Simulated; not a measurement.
# Collinear magnetic orders of GdCuSeO, part 2 of 3

Wanted: the moments of GdCuSeO and the energy of each order that was tried.

Plane-wave spin-polarised DFT; first run at PBEsol with U = 6 eV on Cu d and U = 6 eV on Gd f; each input names its own settings.

So far. Step 2 (Run 1 (ferro ++++)): The run ends ferromagnetic, with moments up to 6.85 μB; some typed moments fell under 0.15 μB. Step 3 (Order 2, typed as antiferro +−+−): The run ends antiferromagnetic, with moments up to 6.85 μB; some typed moments fell under 0.15 μB, 0.467 meV an atom below the first run in free energy.

**4. Order 3, typed as antiferro q=(0,1/2,0) +−+−−+−+**

Level of this step: PBEsol with U = 6 eV on Gd f and U = 6 eV on Cu d; plane-wave spin-polarised DFT, collinear, default PAW files, self-consistent single point.

Wavevectors q are in fractions of the reciprocal vectors of the first cell as typed.

To compare like with like, the orbital state of the lowest run so far is carried over.

This order needs a doubled cell of 16 atoms.

input.yaml reads:

```yaml
crystal:
  lattice:
    - [3.936065, 0.0, 0.0]
    - [0.0, 7.87213, 0.0]
    - [0.0, 0.0, 8.788661]
  atoms:
    - { symbol: Gd, position: [0.0, 0.25, 0.867727], spin: 7.0 }
    - { symbol: Gd, position: [0.0, 0.75, 0.867727], spin: -7.0 }
    - { symbol: Gd, position: [0.5, 0.0, 0.132273], spin: 7.0 }
    - { symbol: Gd, position: [0.5, 0.5, 0.132273], spin: -7.0 }
    - { symbol: Cu, position: [0.0, 0.0, 0.5], spin: -1.0 }
    - { symbol: Cu, position: [0.0, 0.5, 0.5], spin: 1.0 }
    - { symbol: Cu, position: [0.5, 0.25, 0.5], spin: -1.0 }
    - { symbol: Cu, position: [0.5, 0.75, 0.5], spin: 1.0 }
    - { symbol: Se, position: [0.0, 0.25, 0.320519] }
    - { symbol: Se, position: [0.0, 0.75, 0.320519] }
    - { symbol: Se, position: [0.5, 0.0, 0.679481] }
    - { symbol: Se, position: [0.5, 0.5, 0.679481] }
    - { symbol: O, position: [0.5, 0.25, 0.0] }
    - { symbol: O, position: [0.5, 0.75, 0.0] }
    - { symbol: O, position: [0.0, 0.0, 0.0] }
    - { symbol: O, position: [0.0, 0.5, 0.0] }
magnetization:
  spin_polarized: true
kpoints:
  mp_grid: { grid: [6, 3, 4] }
hamiltonian:
  xc: pbesol
  hubbard:
    occupation_matrices:
      a0_more:
        matrix:
          - [0.998, 0.0, 0.0, 0.0, 0.0, 0.0, 0.0]
          - [0.0, 0.998, 0.0, 0.0, 0.0, 0.0, 0.0]
          - [0.0, 0.0, 0.998, 0.0, 0.0, 0.0, 0.0]
          - [0.0, 0.0, 0.0, 0.998, 0.0, 0.0, 0.0]
          - [0.0, 0.0, 0.0, 0.0, 0.998, 0.0, 0.0]
          - [0.0, 0.0, 0.0, 0.0, 0.0, 0.998, 0.0]
          - [0.0, 0.0, 0.0, 0.0, 0.0, 0.0, 0.998]
      a0_less:
        matrix:
          - [0.0074, 0.0, 0.0, 0.0, 0.0, 0.0, 0.0]
          - [0.0, 0.0052, 0.0, 0.0, 0.0, -0.0009, 0.0]
          - [0.0, 0.0, 0.0052, 0.0, 0.0, 0.0, 0.0009]
          - [0.0, 0.0, 0.0, 0.0163, 0.0, 0.0, 0.0]
          - [0.0, 0.0, 0.0, 0.0, 0.0081, 0.0, 0.0]
          - [0.0, -0.0009, 0.0, 0.0, 0.0, 0.0092, 0.0]
          - [0.0, 0.0, 0.0009, 0.0, 0.0, 0.0, 0.0092]
      a1_more:
        matrix:
          - [0.998, 0.0, 0.0, 0.0, 0.0, 0.0, 0.0]
          - [0.0, 0.998, 0.0, 0.0, 0.0, 0.0, 0.0]
          - [0.0, 0.0, 0.998, 0.0, 0.0, 0.0, 0.0]
          - [0.0, 0.0, 0.0, 0.998, 0.0, 0.0, 0.0]
          - [0.0, 0.0, 0.0, 0.0, 0.998, 0.0, 0.0]
          - [0.0, 0.0, 0.0, 0.0, 0.0, 0.998, 0.0]
          - [0.0, 0.0, 0.0, 0.0, 0.0, 0.0, 0.998]
      a1_less:
        matrix:
          - [0.0074, 0.0, 0.0, 0.0, 0.0, 0.0, 0.0]
          - [0.0, 0.0052, 0.0, 0.0, 0.0, -0.0009, 0.0]
          - [0.0, 0.0, 0.0052, 0.0, 0.0, 0.0, 0.0009]
          - [0.0, 0.0, 0.0, 0.0163, 0.0, 0.0, 0.0]
          - [0.0, 0.0, 0.0, 0.0, 0.0081, 0.0, 0.0]
          - [0.0, -0.0009, 0.0, 0.0, 0.0, 0.0092, 0.0]
          - [0.0, 0.0, 0.0009, 0.0, 0.0, 0.0, 0.0092]
      a2_more:
        matrix:
          - [0.9934, 0.0, 0.0, 0.0001, 0.0]
          - [0.0, 0.9877, 0.0, 0.0, 0.0]
          - [0.0, 0.0, 0.9878, 0.0, 0.0]
          - [0.0001, 0.0, 0.0, 0.99, 0.0]
          - [0.0, 0.0, 0.0, 0.0, 0.9915]
      a2_less:
        matrix:
          - [0.9934, 0.0, 0.0, -0.0001, 0.0]
          - [0.0, 0.9878, 0.0, 0.0, 0.0]
          - [0.0, 0.0, 0.9877, 0.0, 0.0]
          - [-0.0001, 0.0, 0.0, 0.99, 0.0]
          - [0.0, 0.0, 0.0, 0.0, 0.9915]
      a3_more:
        matrix:
          - [0.9934, 0.0, 0.0, 0.0001, 0.0]
          - [0.0, 0.9877, 0.0, 0.0, 0.0]
          - [0.0, 0.0, 0.9878, 0.0, 0.0]
          - [0.0001, 0.0, 0.0, 0.99, 0.0]
          - [0.0, 0.0, 0.0, 0.0, 0.9915]
      a3_less:
        matrix:
          - [0.9934, 0.0, 0.0, -0.0001, 0.0]
          - [0.0, 0.9878, 0.0, 0.0, 0.0]
          - [0.0, 0.0, 0.9877, 0.0, 0.0]
          - [-0.0001, 0.0, 0.0, 0.99, 0.0]
          - [0.0, 0.0, 0.0, 0.0, 0.9915]
    sites:
      - { site: 0, l: f, u_eff: 6.0, starting_ns: [{ spin: up, occupation_matrix: a0_more }, { spin: down, occupation_matrix: a0_less }] }
      - { site: 1, l: f, u_eff: 6.0, starting_ns: [{ spin: up, occupation_matrix: a0_less }, { spin: down, occupation_matrix: a0_more }] }
      - { site: 2, l: f, u_eff: 6.0, starting_ns: [{ spin: up, occupation_matrix: a1_more }, { spin: down, occupation_matrix: a1_less }] }
      - { site: 3, l: f, u_eff: 6.0, starting_ns: [{ spin: up, occupation_matrix: a1_less }, { spin: down, occupation_matrix: a1_more }] }
      - { site: 4, l: d, u_eff: 6.0, starting_ns: [{ spin: up, occupation_matrix: a2_less }, { spin: down, occupation_matrix: a2_more }] }
      - { site: 5, l: d, u_eff: 6.0, starting_ns: [{ spin: up, occupation_matrix: a2_more }, { spin: down, occupation_matrix: a2_less }] }
      - { site: 6, l: d, u_eff: 6.0, starting_ns: [{ spin: up, occupation_matrix: a3_less }, { spin: down, occupation_matrix: a3_more }] }
      - { site: 7, l: d, u_eff: 6.0, starting_ns: [{ spin: up, occupation_matrix: a3_more }, { spin: down, occupation_matrix: a3_less }] }
    projectors: ortho-atomic
scf:
  occupations: { method: fermi_dirac, width: 0.1 }
  lower_state_search: "off"
checkpoint:
  write: ground.run
  compress: false
  write_wavefunctions: false
  write_every: 100000
```

Launch:

```
> dft run input.yaml --threads 4 --pin off --max-ram 8192MiB --backend cpu --events-out ev --progress --plain --runs-dir out
```

Numbers of over 12 decimals in the logs are rounded to 6 here.

What it wrote:

```text
[...]
Crystal: 16 atoms, lattice volume = 272.319 Å³
Basis set: ecut = 420 eV, 5331 PW (Γ)
Bands: 161, of which v1, the nominal top of the filled ones, is band 118 counted from 1 (117 counted from 0)
Symmetry: 4 space group operations
[...]
k-points: 28 of 72
[...]
Starting moments: Σ|m| = 32 μB on 8 of 16 sites
[...]
Free energy (F): -87226.003482 eV
[...]
Internal energy: -87226.003435 eV  (E = F + TS)
E sigma→0 (E₀):  -87226.003459 eV
Entropy (-TS):   -0.000047 eV (-0.003 meV/atom)
Fermi energy:    13.238067 eV
[...]
--- Specified on-site occupations, and those of the state reported ---
  electrons in the specified blocks: 67.7896 specified, 67.8116 found
[...]
and 8 further, of a largest change up to 0.0002
Occupation matrices written to <dir>
[key lines of the parts left out:]
SCF converged after 15 iterations
Magnetization: 0.0000 μB (118.0000 up, 118.0000 down)
```

Elapsed: 26 s, on 4 threads of INTEL XEON PLATINUM 8581C at 2.10GHz (Emerald Rapids), shared host; peak memory 2.6 GiB.

Site moment by atom:

```
atom  site moment (μB)
 Gd1              6.85
 Gd2             -6.85
 Gd3              6.85
 Gd4             -6.85
 Cu5              0.00
 Cu6              0.00
 Cu7              0.00
 Cu8              0.00
 Se9              0.00
Se10              0.00
Se11              0.00
Se12              0.00
 O13             -0.02
 O14              0.02
 O15             -0.02
 O16              0.02
```

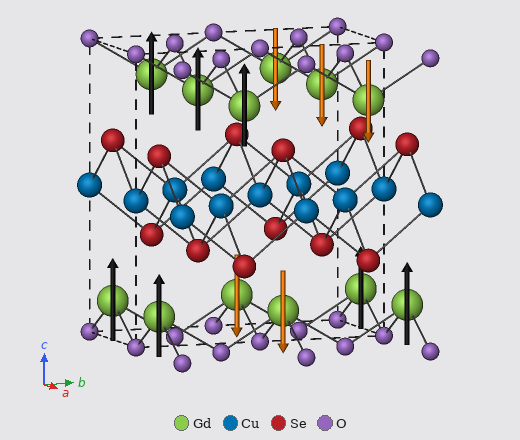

Site moment as arrows, the longest 6.85 μB. Up and down stand for the sign. Arrows give size and sign along the axis of quantisation, drawn up and down the page. The two directions have two colours. 2×1×1 cells are drawn. Some periodic images of atoms are drawn too.

The run ends antiferromagnetic, with moments up to 6.85 μB; some typed moments fell under 0.15 μB, 0.362 meV an atom below the first run in free energy.

**5. Start 4: antiferro q=(0,0,1/2) +−+−+−+−**

The density is converged from the given moments; the state reached depends on that start.

The shells start from the occupation matrices of the lowest run so far, in the hope that the orders share one orbital state.

This order needs a doubled cell of 16 atoms.

This run holds the same structure in another cell (b 7.872 → 3.936 Å, c 8.789 → 17.577 Å).

input.yaml, as its differences from that of step 4:

```diff
@@ -3,21 +3,21 @@
     - [3.936065, 0.0, 0.0]
-    - [0.0, 7.87213, 0.0]
-    - [0.0, 0.0, 8.788661]
+    - [0.0, 3.936065, 0.0]
+    - [0.0, 0.0, 17.577322]
   atoms:
-    - { symbol: Gd, position: [0.0, 0.25, 0.867727], spin: 7.0 }
-    - { symbol: Gd, position: [0.0, 0.75, 0.867727], spin: -7.0 }
-    - { symbol: Gd, position: [0.5, 0.0, 0.132273], spin: 7.0 }
-    - { symbol: Gd, position: [0.5, 0.5, 0.132273], spin: -7.0 }
-    - { symbol: Cu, position: [0.0, 0.0, 0.5], spin: -1.0 }
-    - { symbol: Cu, position: [0.0, 0.5, 0.5], spin: 1.0 }
-    - { symbol: Cu, position: [0.5, 0.25, 0.5], spin: -1.0 }
-    - { symbol: Cu, position: [0.5, 0.75, 0.5], spin: 1.0 }
-    - { symbol: Se, position: [0.0, 0.25, 0.320519] }
-    - { symbol: Se, position: [0.0, 0.75, 0.320519] }
-    - { symbol: Se, position: [0.5, 0.0, 0.679481] }
-    - { symbol: Se, position: [0.5, 0.5, 0.679481] }
-    - { symbol: O, position: [0.5, 0.25, 0.0] }
-    - { symbol: O, position: [0.5, 0.75, 0.0] }
+    - { symbol: Gd, position: [0.0, 0.5, 0.4338635], spin: 7.0 }
+    - { symbol: Gd, position: [0.0, 0.5, 0.9338635], spin: -7.0 }
+    - { symbol: Gd, position: [0.5, 0.0, 0.0661365], spin: 7.0 }
+    - { symbol: Gd, position: [0.5, 0.0, 0.5661365], spin: -7.0 }
+    - { symbol: Cu, position: [0.0, 0.0, 0.25], spin: 1.0 }
+    - { symbol: Cu, position: [0.0, 0.0, 0.75], spin: -1.0 }
+    - { symbol: Cu, position: [0.5, 0.5, 0.25], spin: 1.0 }
+    - { symbol: Cu, position: [0.5, 0.5, 0.75], spin: -1.0 }
+    - { symbol: Se, position: [0.0, 0.5, 0.1602595] }
+    - { symbol: Se, position: [0.0, 0.5, 0.6602595] }
+    - { symbol: Se, position: [0.5, 0.0, 0.3397405] }
+    - { symbol: Se, position: [0.5, 0.0, 0.8397405] }
+    - { symbol: O, position: [0.5, 0.5, 0.0] }
+    - { symbol: O, position: [0.5, 0.5, 0.5] }
     - { symbol: O, position: [0.0, 0.0, 0.0] }
-    - { symbol: O, position: [0.0, 0.5, 0.0] }
+    - { symbol: O, position: [0.0, 0.0, 0.5] }
 magnetization:
@@ -25,3 +25,3 @@
 kpoints:
-  mp_grid: { grid: [6, 3, 4] }
+  mp_grid: { grid: [6, 6, 2] }
 hamiltonian:
@@ -99,6 +99,6 @@
       - { site: 3, l: f, u_eff: 6.0, starting_ns: [{ spin: up, occupation_matrix: a1_less }, { spin: down, occupation_matrix: a1_more }] }
-      - { site: 4, l: d, u_eff: 6.0, starting_ns: [{ spin: up, occupation_matrix: a2_less }, { spin: down, occupation_matrix: a2_more }] }
-      - { site: 5, l: d, u_eff: 6.0, starting_ns: [{ spin: up, occupation_matrix: a2_more }, { spin: down, occupation_matrix: a2_less }] }
-      - { site: 6, l: d, u_eff: 6.0, starting_ns: [{ spin: up, occupation_matrix: a3_less }, { spin: down, occupation_matrix: a3_more }] }
-      - { site: 7, l: d, u_eff: 6.0, starting_ns: [{ spin: up, occupation_matrix: a3_more }, { spin: down, occupation_matrix: a3_less }] }
+      - { site: 4, l: d, u_eff: 6.0, starting_ns: [{ spin: up, occupation_matrix: a2_more }, { spin: down, occupation_matrix: a2_less }] }
+      - { site: 5, l: d, u_eff: 6.0, starting_ns: [{ spin: up, occupation_matrix: a2_less }, { spin: down, occupation_matrix: a2_more }] }
+      - { site: 6, l: d, u_eff: 6.0, starting_ns: [{ spin: up, occupation_matrix: a3_more }, { spin: down, occupation_matrix: a3_less }] }
+      - { site: 7, l: d, u_eff: 6.0, starting_ns: [{ spin: up, occupation_matrix: a3_less }, { spin: down, occupation_matrix: a3_more }] }
     projectors: ortho-atomic
```

What it wrote:

```text
[...]
Free energy (F): -87226.005099 eV
[...]
Internal energy: -87226.005048 eV  (E = F + TS)
E sigma→0 (E₀):  -87226.005074 eV
Entropy (-TS):   -0.000051 eV (-0.003 meV/atom)
Fermi energy:    13.229858 eV
[...]
--- Specified on-site occupations, and those of the state reported ---
  electrons in the specified blocks: 67.7896 specified, 67.8125 found
[...]
and 8 further, of a largest change up to 0.0002
Occupation matrices written to <dir>
[key lines of the parts left out:]
SCF converged after 15 iterations
Magnetization: 0.0000 μB (118.0000 up, 118.0000 down)
```

Wall time 30 s (4 threads); peak memory 2.8 GiB.

The run ends antiferromagnetic, with moments up to 6.85 μB; some typed moments fell under 0.15 μB, 0.463 meV an atom below the first run in free energy.

**6. Order 5, typed as antiferro q=(0,1/2,1/2) +−+−−+−+**

To compare like with like, the orbital state of the lowest run so far is carried over.

The cell is doubled to 16 atoms to hold this order.

This run holds the same structure in another cell (b 3.936 → 7.872 Å, c 17.577 → 9.630 Å, α 90.0 → 65.9°).

input.yaml, as its differences from that of step 5:

```diff
@@ -3,21 +3,21 @@
     - [3.936065, 0.0, 0.0]
-    - [0.0, 3.936065, 0.0]
-    - [0.0, 0.0, 17.577322]
+    - [0.0, 7.87213, 0.0]
+    - [0.0, 3.936065, 8.788661]
   atoms:
-    - { symbol: Gd, position: [0.0, 0.5, 0.4338635], spin: 7.0 }
-    - { symbol: Gd, position: [0.0, 0.5, 0.9338635], spin: -7.0 }
-    - { symbol: Gd, position: [0.5, 0.0, 0.0661365], spin: 7.0 }
-    - { symbol: Gd, position: [0.5, 0.0, 0.5661365], spin: -7.0 }
-    - { symbol: Cu, position: [0.0, 0.0, 0.25], spin: 1.0 }
-    - { symbol: Cu, position: [0.0, 0.0, 0.75], spin: -1.0 }
-    - { symbol: Cu, position: [0.5, 0.5, 0.25], spin: 1.0 }
-    - { symbol: Cu, position: [0.5, 0.5, 0.75], spin: -1.0 }
-    - { symbol: Se, position: [0.0, 0.5, 0.1602595] }
-    - { symbol: Se, position: [0.0, 0.5, 0.6602595] }
-    - { symbol: Se, position: [0.5, 0.0, 0.3397405] }
-    - { symbol: Se, position: [0.5, 0.0, 0.8397405] }
-    - { symbol: O, position: [0.5, 0.5, 0.0] }
-    - { symbol: O, position: [0.5, 0.5, 0.5] }
+    - { symbol: Gd, position: [0.0, 0.8161365, 0.867727], spin: 7.0 }
+    - { symbol: Gd, position: [0.0, 0.3161365, 0.867727], spin: -7.0 }
+    - { symbol: Gd, position: [0.5, 0.9338635, 0.132273], spin: 7.0 }
+    - { symbol: Gd, position: [0.5, 0.4338635, 0.132273], spin: -7.0 }
+    - { symbol: Cu, position: [0.0, 0.75, 0.5], spin: -1.0 }
+    - { symbol: Cu, position: [0.0, 0.25, 0.5], spin: 1.0 }
+    - { symbol: Cu, position: [0.5, 0.0, 0.5], spin: -1.0 }
+    - { symbol: Cu, position: [0.5, 0.5, 0.5], spin: 1.0 }
+    - { symbol: Se, position: [0.0, 0.0897405, 0.320519] }
+    - { symbol: Se, position: [0.0, 0.5897405, 0.320519] }
+    - { symbol: Se, position: [0.5, 0.6602595, 0.679481] }
+    - { symbol: Se, position: [0.5, 0.1602595, 0.679481] }
+    - { symbol: O, position: [0.5, 0.25, 0.0] }
+    - { symbol: O, position: [0.5, 0.75, 0.0] }
     - { symbol: O, position: [0.0, 0.0, 0.0] }
-    - { symbol: O, position: [0.0, 0.0, 0.5] }
+    - { symbol: O, position: [0.0, 0.5, 0.0] }
 magnetization:
@@ -25,3 +25,3 @@
 kpoints:
-  mp_grid: { grid: [6, 6, 2] }
+  mp_grid: { grid: [6, 3, 3] }
 hamiltonian:
@@ -99,6 +99,6 @@
       - { site: 3, l: f, u_eff: 6.0, starting_ns: [{ spin: up, occupation_matrix: a1_less }, { spin: down, occupation_matrix: a1_more }] }
-      - { site: 4, l: d, u_eff: 6.0, starting_ns: [{ spin: up, occupation_matrix: a2_more }, { spin: down, occupation_matrix: a2_less }] }
-      - { site: 5, l: d, u_eff: 6.0, starting_ns: [{ spin: up, occupation_matrix: a2_less }, { spin: down, occupation_matrix: a2_more }] }
-      - { site: 6, l: d, u_eff: 6.0, starting_ns: [{ spin: up, occupation_matrix: a3_more }, { spin: down, occupation_matrix: a3_less }] }
-      - { site: 7, l: d, u_eff: 6.0, starting_ns: [{ spin: up, occupation_matrix: a3_less }, { spin: down, occupation_matrix: a3_more }] }
+      - { site: 4, l: d, u_eff: 6.0, starting_ns: [{ spin: up, occupation_matrix: a2_less }, { spin: down, occupation_matrix: a2_more }] }
+      - { site: 5, l: d, u_eff: 6.0, starting_ns: [{ spin: up, occupation_matrix: a2_more }, { spin: down, occupation_matrix: a2_less }] }
+      - { site: 6, l: d, u_eff: 6.0, starting_ns: [{ spin: up, occupation_matrix: a3_less }, { spin: down, occupation_matrix: a3_more }] }
+      - { site: 7, l: d, u_eff: 6.0, starting_ns: [{ spin: up, occupation_matrix: a3_more }, { spin: down, occupation_matrix: a3_less }] }
     projectors: ortho-atomic
```

What it wrote:

```text
[...]
Crystal: 16 atoms, lattice volume = 272.319 Å³
Basis set: ecut = 420 eV, 5333 PW (Γ)
Bands: 161, of which v1, the nominal top of the filled ones, is band 118 counted from 1 (117 counted from 0)
Symmetry: 4 space group operations
[...]
k-points: 20 of 54
[...]
Starting moments: Σ|m| = 32 μB on 8 of 16 sites
[...]
Free energy (F): -87226.003727 eV
[...]
Internal energy: -87226.003675 eV  (E = F + TS)
E sigma→0 (E₀):  -87226.003701 eV
Entropy (-TS):   -0.000052 eV (-0.003 meV/atom)
Fermi energy:    13.227241 eV
[...]
--- Specified on-site occupations, and those of the state reported ---
  electrons in the specified blocks: 67.7896 specified, 67.8116 found
[...]
and 8 further, of a largest change up to 0.0002
Occupation matrices written to <dir>
[key lines of the parts left out:]
SCF converged after 15 iterations
Magnetization: 0.0000 μB (118.0000 up, 118.0000 down)
```

Elapsed: 19 s, on 4 threads; peak memory 2.3 GiB; 71 s of CPU time.

The run ends antiferromagnetic, with moments up to 6.85 μB; some typed moments fell under 0.15 μB, 0.378 meV an atom below the first run in free energy.

**7. Order 6, typed as antiferro q=(0,1/2,0) +−+−+−−+**

The shells start from the occupation matrices of the lowest run so far, in the hope that the orders share one orbital state.

The cell is doubled to 16 atoms to hold this order.

input.yaml, as its differences from that of step 6:

```diff
@@ -4,16 +4,16 @@
     - [0.0, 7.87213, 0.0]
-    - [0.0, 3.936065, 8.788661]
+    - [0.0, 0.0, 8.788661]
   atoms:
-    - { symbol: Gd, position: [0.0, 0.8161365, 0.867727], spin: 7.0 }
-    - { symbol: Gd, position: [0.0, 0.3161365, 0.867727], spin: -7.0 }
-    - { symbol: Gd, position: [0.5, 0.9338635, 0.132273], spin: 7.0 }
-    - { symbol: Gd, position: [0.5, 0.4338635, 0.132273], spin: -7.0 }
-    - { symbol: Cu, position: [0.0, 0.75, 0.5], spin: -1.0 }
-    - { symbol: Cu, position: [0.0, 0.25, 0.5], spin: 1.0 }
-    - { symbol: Cu, position: [0.5, 0.0, 0.5], spin: -1.0 }
-    - { symbol: Cu, position: [0.5, 0.5, 0.5], spin: 1.0 }
-    - { symbol: Se, position: [0.0, 0.0897405, 0.320519] }
-    - { symbol: Se, position: [0.0, 0.5897405, 0.320519] }
-    - { symbol: Se, position: [0.5, 0.6602595, 0.679481] }
-    - { symbol: Se, position: [0.5, 0.1602595, 0.679481] }
+    - { symbol: Gd, position: [0.0, 0.25, 0.867727], spin: 7.0 }
+    - { symbol: Gd, position: [0.0, 0.75, 0.867727], spin: -7.0 }
+    - { symbol: Gd, position: [0.5, 0.0, 0.132273], spin: 7.0 }
+    - { symbol: Gd, position: [0.5, 0.5, 0.132273], spin: -7.0 }
+    - { symbol: Cu, position: [0.0, 0.0, 0.5], spin: 1.0 }
+    - { symbol: Cu, position: [0.0, 0.5, 0.5], spin: -1.0 }
+    - { symbol: Cu, position: [0.5, 0.25, 0.5], spin: -1.0 }
+    - { symbol: Cu, position: [0.5, 0.75, 0.5], spin: 1.0 }
+    - { symbol: Se, position: [0.0, 0.25, 0.320519] }
+    - { symbol: Se, position: [0.0, 0.75, 0.320519] }
+    - { symbol: Se, position: [0.5, 0.0, 0.679481] }
+    - { symbol: Se, position: [0.5, 0.5, 0.679481] }
     - { symbol: O, position: [0.5, 0.25, 0.0] }
@@ -25,3 +25,3 @@
 kpoints:
-  mp_grid: { grid: [6, 3, 3] }
+  mp_grid: { grid: [6, 3, 4] }
 hamiltonian:
@@ -99,4 +99,4 @@
       - { site: 3, l: f, u_eff: 6.0, starting_ns: [{ spin: up, occupation_matrix: a1_less }, { spin: down, occupation_matrix: a1_more }] }
-      - { site: 4, l: d, u_eff: 6.0, starting_ns: [{ spin: up, occupation_matrix: a2_less }, { spin: down, occupation_matrix: a2_more }] }
-      - { site: 5, l: d, u_eff: 6.0, starting_ns: [{ spin: up, occupation_matrix: a2_more }, { spin: down, occupation_matrix: a2_less }] }
+      - { site: 4, l: d, u_eff: 6.0, starting_ns: [{ spin: up, occupation_matrix: a2_more }, { spin: down, occupation_matrix: a2_less }] }
+      - { site: 5, l: d, u_eff: 6.0, starting_ns: [{ spin: up, occupation_matrix: a2_less }, { spin: down, occupation_matrix: a2_more }] }
       - { site: 6, l: d, u_eff: 6.0, starting_ns: [{ spin: up, occupation_matrix: a3_less }, { spin: down, occupation_matrix: a3_more }] }
```

What it wrote:

```text
[...]
Crystal: 16 atoms, lattice volume = 272.319 Å³
Basis set: ecut = 420 eV, 5331 PW (Γ)
Bands: 161, of which v1, the nominal top of the filled ones, is band 118 counted from 1 (117 counted from 0)
Symmetry: 2 space group operations
[...]
k-points: 28 of 72 (time reversal used)
[...]
Starting moments: Σ|m| = 32 μB on 8 of 16 sites
[...]
Free energy (F): -87226.003482 eV
[...]
Internal energy: -87226.003435 eV  (E = F + TS)
E sigma→0 (E₀):  -87226.003459 eV
Entropy (-TS):   -0.000047 eV (-0.003 meV/atom)
Fermi energy:    13.238046 eV
[...]
--- Specified on-site occupations, and those of the state reported ---
  electrons in the specified blocks: 67.7896 specified, 67.8116 found
[...]
and 8 further, of a largest change up to 0.0002
Occupation matrices written to <dir>
[key lines of the parts left out:]
SCF converged after 16 iterations
Magnetization: 0.0000 μB (118.0000 up, 118.0000 down)
```

Run time: 41 s. Hardware: 4 threads; peak memory 2.5 GiB.

The run ends antiferromagnetic, with moments up to 6.85 μB; some typed moments fell under 0.15 μB, 0.362 meV an atom below the first run in free energy.

[end of part 2 of 3]

[Logs and program files are shortened in this print: banners, set-up blocks, solver, clock and traceback lines can be left out without a mark of their own.]

[Logs are printed without paths, hosts, clocks, repeated set-up lines and the standing remarks that a program may print on its own settings, such as how far it seeks lower states.]

[Hosts, paths, dates, database ids (printed as entryN), source tags and the programs' standing remarks are cut or masked in the printed files.]

[Where a cell is said to come from a database of computed structures, the database is the Materials Project.]
